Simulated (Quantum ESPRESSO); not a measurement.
# TiTe2 (P-3m1): phonons by level of theory

Aim: how far do the phonons of TiTe2 (P-3m1) hang on the functional and the potentials?

Program: Quantum ESPRESSO 7.5. Level of theory: DFT LDA, scalar-relativistic, plane waves, GBRV ultrasoft pseudopotentials. Results are calculated unless marked as measured.

**What experiment says.**

“Switching of the topologically trivial and non-trivial quantum phase transitions in compressed 1T-TiTe2: Experiments and Theory” (2017, arxiv:1709.00815) quotes from earlier work for TiTe2, 1T, CdI2-type trigonal (single crystal): Raman mode (Eg, earlier experiment (Ref. 34)) 102 cm⁻¹ [literature value quoted from Ref. 34, single crystal]; Raman mode (A1g, earlier experiment (Ref. 34)) 145 cm⁻¹ [literature value quoted from Ref. 34, single crystal].

### 1. Starting point

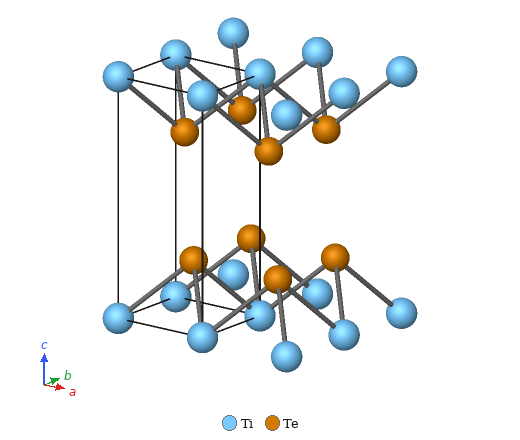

The cell as given, slightly off an axis (titanium blue, tellurium orange). 2×2×1 cells are drawn. Bonds to atoms that aren't drawn are left out. Some periodic images of atoms are drawn too.

Structure file:

```cif
data_structure
_symmetry_space_group_name_H-M 'P 1'
_symmetry_Int_Tables_number 1
_cell_length_a 3.7770
_cell_length_b 3.7770
_cell_length_c 6.4980
_cell_angle_alpha 90.000
_cell_angle_beta 90.000
_cell_angle_gamma 120.000
_cell_volume 80.28
loop_
_atom_site_label
_atom_site_type_symbol
_atom_site_fract_x
_atom_site_fract_y
_atom_site_fract_z
_atom_site_occupancy
Ti1 Ti 0.00000 0.00000 0.00000 1
Te2 Te 0.66667 0.33333 0.26280 1
Te3 Te 0.33333 0.66667 0.73720 1
```

### 2. A probe with smearing

Before anything dear is run, a loose run with smearing shows whether this is a metal and how far the cell is from rest.

probe.in

```
 &control
    calculation='scf',
    prefix='x',
    outdir='./tmp',
    pseudo_dir='./pseudo',
    tprnfor=.true.,
    tstress=.true.,
    verbosity='high',
 /
 &system
    ibrav=0,
    nat=3,
    ntyp=2,
    ecutwfc=40.0,
    ecutrho=240.0,
    occupations='smearing',
    smearing='gaussian',
    degauss=0.01,
 /
 &electrons
    conv_thr=1.0d-07,
    mixing_beta=0.7,
    electron_maxstep=100,
 /
ATOMIC_SPECIES
 Ti     47.8670  Ti.upf
 Te    127.6000  Te.upf
CELL_PARAMETERS angstrom
     3.777000000    0.000000000    0.000000000
    -1.888500000    3.270977950    0.000000000
     0.000000000    0.000000000    6.498000000
ATOMIC_POSITIONS crystal
 Ti     0.000000000   0.000000000   0.000000000
 Te     0.666666670   0.333333330   0.262800000
 Te     0.333333330   0.666666670   0.737200000
K_POINTS automatic
 6 6 4 0 0 0
```

On the command line:

```console
> OMP_NUM_THREADS=1 mpirun -n 4 pw.x -nk 4 -in probe.in > probe.out
```

The log of the run:

```text
[banners, grids, parts of the stress and lines that vanish by symmetry left out]
Program PWSCF v.7.5
     Message from routine setup:
     using ibrav=0 with symmetry is DISCOURAGED, use correct ibrav instead
[...]
kinetic-energy cutoff     =      40.0000  Ry
     charge density cutoff     =     240.0000  Ry
     scf convergence threshold =      1.0E-07
[...]
Exchange-correlation= SLA  PZ   NOGX NOGC
                           (   1   1   0   0   0   0   0)
[...]
12 Sym. Ops., with inversion, found
[...]
(     0          1          0      )
                  (     0          0          1      )
[...]
(  0.0000000  1.0000000  0.0000000 )
                  (  0.0000000  0.0000000  1.0000000 )
[...]
(    -1         -1          0      )
                  (     0          0         -1      )
[...]
(    -1          0          0      )
                  (     0          0          1      )
[...]
( -0.8660254 -0.5000000  0.0000000 )
                  (  0.0000000  0.0000000  1.0000000 )
[...]
number of k points=    24  Gaussian smearing, width (Ry)=  0.0100
[...]
End of self-consistent calculation
[...]
the Fermi energy is     7.6113 ev
!    total energy              =    -172.47792444 Ry
[...]
convergence has been achieved in  12 iterations
[...]
atom    1 type  1   force =     0.00000000    0.00000000    0.00000000
     atom    2 type  2   force =     0.00000000   -0.00000000   -0.01290074
     atom    3 type  2   force =    -0.00000000   -0.00000000    0.01290074
[...]
Total force =     0.018244     Total SCF correction =     0.000301
[...]
total   stress  (Ry/bohr**3)                   (kbar)     P=      -40.34
[...]
XML data file, charge density, pseudopotentials, collected wavefunctions

   JOB DONE.
```

Elapsed: 7.1 s, on 4 MPI ranks of Arm Neoverse V1, shared host.

Numbers from this step:

```yaml
volume_per_atom: 26.76 Å³
pressure: -4.035 GPa
gap_on_the_k_mesh: 0 eV
```

No gap opens on this mesh, so smearing is kept; the start stands at -4.0 GPa.

### 3. Relaxing the cell and atoms

The relaxation runs at a cutoff a fifth above that of the response, since stress converges more slowly with the basis than frequencies do. Forces and stress are brought to rest with tight thresholds.

relax.in

```
 &control
    calculation='vc-relax',
    prefix='x',
    outdir='./tmp',
    pseudo_dir='./pseudo',
    tprnfor=.true.,
    tstress=.true.,
    forc_conv_thr=2.0d-05,
    etot_conv_thr=1.0d-07,
    nstep=40,
 /
 &system
    ibrav=0,
    nat=3,
    ntyp=2,
    ecutwfc=48,
    ecutrho=288.0,
    occupations='smearing',
    smearing='mv',
    degauss=0.02,
 /
 &electrons
    conv_thr=1.0d-11,
    mixing_beta=0.7,
    electron_maxstep=100,
 /
 &ions
 /
 &cell
    press_conv_thr=0.2,
 /
ATOMIC_SPECIES
 Ti     47.8670  Ti.upf
 Te    127.6000  Te.upf
CELL_PARAMETERS angstrom
     3.777000000    0.000000000    0.000000000
    -1.888500000    3.270977950    0.000000000
     0.000000000    0.000000000    6.498000000
ATOMIC_POSITIONS crystal
 Ti     0.000000000   0.000000000   0.000000000
 Te     0.666666670   0.333333330   0.262800000
 Te     0.333333330   0.666666670   0.737200000
K_POINTS automatic
 9 9 4 0 0 0
```

On the command line:

```console
> OMP_NUM_THREADS=1 mpirun -n 4 pw.x -nk 4 -in relax.in > relax.out
```

The log of the run:

```text
[banners, grids, parts of the stress and lines that vanish by symmetry left out]
[banner, memory and clock lines left out]
Program PWSCF v.7.5

[...]
kinetic-energy cutoff     =      48.0000  Ry
     charge density cutoff     =     288.0000  Ry
     scf convergence threshold =      1.0E-11
[...]
energy convergence thresh.=      1.0E-07
     force convergence thresh. =      2.0E-05
     press convergence thresh. =      2.0E-01
     Exchange-correlation= SLA  PZ   NOGX NOGC
                           (   1   1   0   0   0   0   0)
[...]
12 Sym. Ops., with inversion, found
[...]
number of k points=    43  Marzari-Vanderbilt smearing, width (Ry)=  0.0200
[...]
End of self-consistent calculation
[...]
the Fermi energy is     7.6421 ev
!    total energy              =    -172.47841640 Ry
[...]
convergence has been achieved in  14 iterations
[...]
atom    1 type  1   force =     0.00000000    0.00000000    0.00000000
     atom    2 type  2   force =     0.00000000    0.00000000   -0.01087322
     atom    3 type  2   force =     0.00000000    0.00000000    0.01087322
     Total force =     0.015377     Total SCF correction =     0.000001
[...]
total   stress  (Ry/bohr**3)                   (kbar)     P=      -39.81
[...]
number of bfgs steps    =   0
[...]
CELL_PARAMETERS (angstrom)
[...]
ATOMIC_POSITIONS (crystal)
Ti               0.0000000000        0.0000000000        0.0000000000
Te               0.6666666700        0.3333333300        0.2619145183
Te               0.3333333300        0.6666666700        0.7380854817
[...]
New effective cutoffs (rho, wfc):  291.91   48.67
[...]
End of self-consistent calculation
[...]
the Fermi energy is     7.9071 ev
!    total energy              =    -172.48099075 Ry
[...]
convergence has been achieved in  11 iterations
[...]
atom    1 type  1   force =     0.00000000   -0.00000000    0.00000000
     atom    2 type  2   force =    -0.00000000   -0.00000000   -0.00232611
     atom    3 type  2   force =     0.00000000    0.00000000    0.00232611
     Total force =     0.003290     Total SCF correction =     0.000002
[...]
total   stress  (Ry/bohr**3)                   (kbar)     P=      -25.50
[...]
number of bfgs steps    =   1
[...]
CELL_PARAMETERS (angstrom)
[...]
ATOMIC_POSITIONS (crystal)
Ti              -0.0000000000       -0.0000000000        0.0000000000
[...]
New effective cutoffs (rho, wfc):  297.91   49.70
[...]
End of self-consistent calculation
[...]
the Fermi energy is     8.3008 ev
!    total energy              =    -172.48255817 Ry
[...]
convergence has been achieved in  11 iterations
[...]
atom    1 type  1   force =     0.00000000   -0.00000000    0.00000000
     atom    2 type  2   force =     0.00000000    0.00000000    0.00884701
     atom    3 type  2   force =     0.00000000    0.00000000   -0.00884701
     Total force =     0.012512     Total SCF correction =     0.000000
[...]
total   stress  (Ry/bohr**3)                   (kbar)     P=       -4.24
[...]
number of bfgs steps    =   2
[...]
CELL_PARAMETERS (angstrom)
[...]
ATOMIC_POSITIONS (crystal)
[...]
New effective cutoffs (rho, wfc):  299.54   50.00
[...]
Total force =     0.001760     Total SCF correction =     0.000002
[...]
total   stress  (Ry/bohr**3)                   (kbar)     P=       -2.06
[...]
number of bfgs steps    =   9
[...]
the Fermi energy is     8.7314 ev
!    total energy              =    -172.48363585 Ry
[...]
convergence has been achieved in  10 iterations
[...]
Total force =     0.001242     Total SCF correction =     0.000001
[...]
total   stress  (Ry/bohr**3)                   (kbar)     P=       -1.31
[...]
number of bfgs steps    =  10
[...]
the Fermi energy is     8.7421 ev
!    total energy              =    -172.48363893 Ry
[...]
convergence has been achieved in   8 iterations
[...]
Total force =     0.000461     Total SCF correction =     0.000002
[...]
total   stress  (Ry/bohr**3)                   (kbar)     P=       -0.50
[...]
number of bfgs steps    =  11
[...]
New effective cutoffs (rho, wfc):  305.21   50.92
[...]
the Fermi energy is     8.7469 ev
!    total energy              =    -172.48364001 Ry
[...]
convergence has been achieved in   8 iterations
[...]
atom    2 type  2   force =     0.00000000    0.00000000   -0.00000529
     atom    3 type  2   force =     0.00000000    0.00000000    0.00000529
     Total force =     0.000007     Total SCF correction =     0.000002
[...]
total   stress  (Ry/bohr**3)                   (kbar)     P=       -0.03
[...]
number of bfgs steps    =  12
[...]
CELL_PARAMETERS (angstrom)
[...]
ATOMIC_POSITIONS (crystal)
[...]
New effective cutoffs (rho, wfc):  305.19   50.92
[...]
End of self-consistent calculation
[...]
the Fermi energy is     8.7473 ev
!    total energy              =    -172.48364002 Ry
[...]
convergence has been achieved in   7 iterations
[...]
atom    1 type  1   force =     0.00000000    0.00000000    0.00000000
     atom    2 type  2   force =     0.00000000    0.00000000    0.00000175
     atom    3 type  2   force =    -0.00000000   -0.00000000   -0.00000175
     Total force =     0.000002     Total SCF correction =     0.000001
[...]
total   stress  (Ry/bohr**3)                   (kbar)     P=       -0.00
[...]
bfgs converged in  14 scf cycles and  13 bfgs steps
[...]
End of BFGS Geometry Optimization
     Final enthalpy           =    -172.4836400167 Ry
     File ./tmp/x.bfgs deleted, as requested
[...]
CELL_PARAMETERS (angstrom)
[...]
ATOMIC_POSITIONS (crystal)
[...]
Te               0.6666666700        0.3333333300        0.2695538945
Te               0.3333333300        0.6666666700        0.7304461055
[...]
Final scf calculation at the relaxed structure.
[...]
kinetic-energy cutoff     =      48.0000  Ry
     charge density cutoff     =     288.0000  Ry
     scf convergence threshold =      1.0E-13
[...]
press convergence thresh. =      2.0E-01
     Exchange-correlation= SLA  PZ   NOGX NOGC
                           (   1   1   0   0   0   0   0)
[...]
12 Sym. Ops., with inversion, found
[...]
number of k points=    43  Marzari-Vanderbilt smearing, width (Ry)=  0.0200
[...]
End of self-consistent calculation
[...]
the Fermi energy is     8.7473 ev
!    total energy              =    -172.48362476 Ry
[...]
convergence has been achieved in  18 iterations
[...]
atom    1 type  1   force =     0.00000000    0.00000000    0.00000000
     atom    2 type  2   force =     0.00000000    0.00000000    0.00000475
     atom    3 type  2   force =    -0.00000000   -0.00000000   -0.00000475
     Total force =     0.000007     Total SCF correction =     0.000000
[...]
total   stress  (Ry/bohr**3)                   (kbar)     P=       -0.00
[...]
XML data file, charge density, pseudopotentials, collected wavefunctions
```

Run time: 2.6 min. Hardware: 4 MPI ranks.

Step by step:

```csv
step,energy less that of the first step (eV),largest force (eV/Å),pressure (GPa),volume (Å³)
1,0.0000,0.2796,-3.98,80.28
2,-0.0350,0.0598,-2.55,78.66
3,-0.0564,0.2275,-0.42,76.37
4,-0.0596,0.2452,-0.06,75.80
5,-0.0643,0.2084,0.22,75.09
6,-0.0682,0.1075,0.27,74.41
7,-0.0692,0.0311,0.09,74.24
8,-0.0697,0.0011,-0.04,74.26
9,-0.0702,0.0225,-0.16,74.27
10,-0.0707,0.0320,-0.21,74.22
11,-0.0710,0.0226,-0.13,74.09
12,-0.0711,0.0084,-0.05,74.03
13,-0.0711,0.0001,0.00,74.00
14,-0.0711,0.0000,0.00,74.00
15,-0.0709,0.0001,0.00,74.00
```

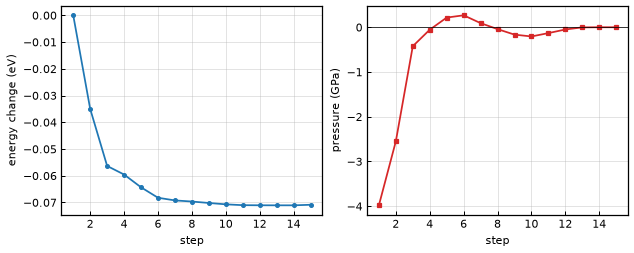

Energy and pressure along the relaxation.

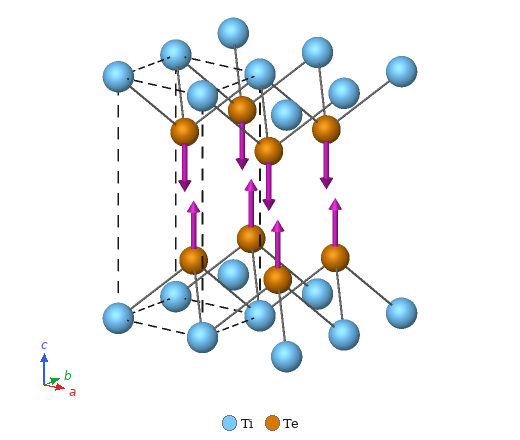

Displacements in the relaxation, exaggerated, measured against the changing cell; the longest in the cell stands for 0.04 Å. Bonds to atoms that aren't drawn are left out. 2×2×1 cells are drawn. Some periodic images of atoms are drawn too.

```csv
"conventional cell, symmetrised",before,after,change
a (Å),3.777,3.681,-2.6 %
b (Å),3.777,3.681,-2.6 %
c (Å),6.498,6.308,-2.9 %
volume (Å³/atom),26.76,24.67,-7.8 %
```

The atoms that moved most (Å, as changes of fractional coordinates times the final cell):

```csv
atom,dx,dy,dz,length
Te2,0.000,0.000,0.043,0.043
Te3,0.000,0.000,-0.043,0.043
```

Final coordinates:

```
CELL_PARAMETERS angstrom
3.68058 0.00000 0.00000
-1.84029 3.18747 0.00000
0.00000 0.00000 6.30779
ATOMIC_POSITIONS crystal
Ti 0.00000 0.00000 0.00000
Te 0.66667 0.33333 0.26955
Te 0.33333 0.66667 0.73045
```

The last row of the table of steps is pw.x's closing run on a basis chosen anew for the final cell, so its energy can jump.

Read from the output:

```yaml
volume_per_atom: 24.67 Å³
pressure: -6.67e-4 GPa
```

The volume changes by -7.8 % from the cell with which this run began.

### 4. Ground state

Perturbation theory inherits every error of the wavefunctions, so the threshold is set near the limit of the arithmetic. Smearing stays on, as the first look found no gap above 0.3 eV.

scf.in

```
 &control
    calculation='scf',
    prefix='x',
    outdir='./tmp',
    pseudo_dir='./pseudo',
    tprnfor=.true.,
    tstress=.true.,
 /
 &system
    ibrav=0,
    nat=3,
    ntyp=2,
    ecutwfc=40.0,
    ecutrho=240.0,
    occupations='smearing',
    smearing='mv',
    degauss=0.02,
 /
 &electrons
    conv_thr=1.0d-12,
    mixing_beta=0.7,
    electron_maxstep=100,
 /
ATOMIC_SPECIES
 Ti     47.8670  Ti.upf
 Te    127.6000  Te.upf
CELL_PARAMETERS angstrom
     3.680577596    0.000000000    0.000000000
    -1.840288798    3.187473698    0.000000000
     0.000000000    0.000000000    6.307794552
ATOMIC_POSITIONS crystal
 Ti     0.000000000   0.000000000   0.000000000
 Te     0.666666667   0.333333333   0.269553894
 Te     0.333333333   0.666666667   0.730446106
K_POINTS automatic
 9 9 4 0 0 0
```

On the command line:

```console
> OMP_NUM_THREADS=1 mpirun -n 4 pw.x -nk 4 -in scf.in > scf.out
```

The log of the run:

```text
[banners, grids, parts of the stress and lines that vanish by symmetry left out]
[banner, memory and clock lines left out]
Program PWSCF v.7.5

[...]
kinetic-energy cutoff     =      40.0000  Ry
     charge density cutoff     =     240.0000  Ry
     scf convergence threshold =      1.0E-12
[...]
Exchange-correlation= SLA  PZ   NOGX NOGC
                           (   1   1   0   0   0   0   0)
[...]
12 Sym. Ops., with inversion, found
[...]
number of k points=    43  Marzari-Vanderbilt smearing, width (Ry)=  0.0200
[...]
End of self-consistent calculation
[...]
the Fermi energy is     8.7474 ev
!    total energy              =    -172.48356285 Ry
[...]
convergence has been achieved in  18 iterations
[...]
atom    1 type  1   force =     0.00000000    0.00000000    0.00000000
     atom    2 type  2   force =    -0.00000000   -0.00000000    0.00000657
     atom    3 type  2   force =     0.00000000    0.00000000   -0.00000657
     Total force =     0.000009     Total SCF correction =     0.000000
[...]
total   stress  (Ry/bohr**3)                   (kbar)     P=       -0.01
[...]
XML data file, charge density, pseudopotentials, collected wavefunctions
```

Run time: 14 s. Hardware: 4 MPI ranks; 56 s of CPU time.

This step gave:

* pressure: -0.001 GPa

The cell stands at -0.001 GPa, close enough for phonons.

[end of part 1 of 4]

[Host names and launcher messages were left out of these logs when they were recorded.]

[Logs are printed without paths, hosts, clocks, repeated set-up lines and the standing remarks that a program may print on its own settings, such as how far it seeks lower states.]

[Hosts, paths, dates, database ids (printed as entryN), source tags and the programs' standing remarks are cut or masked in the printed files.]
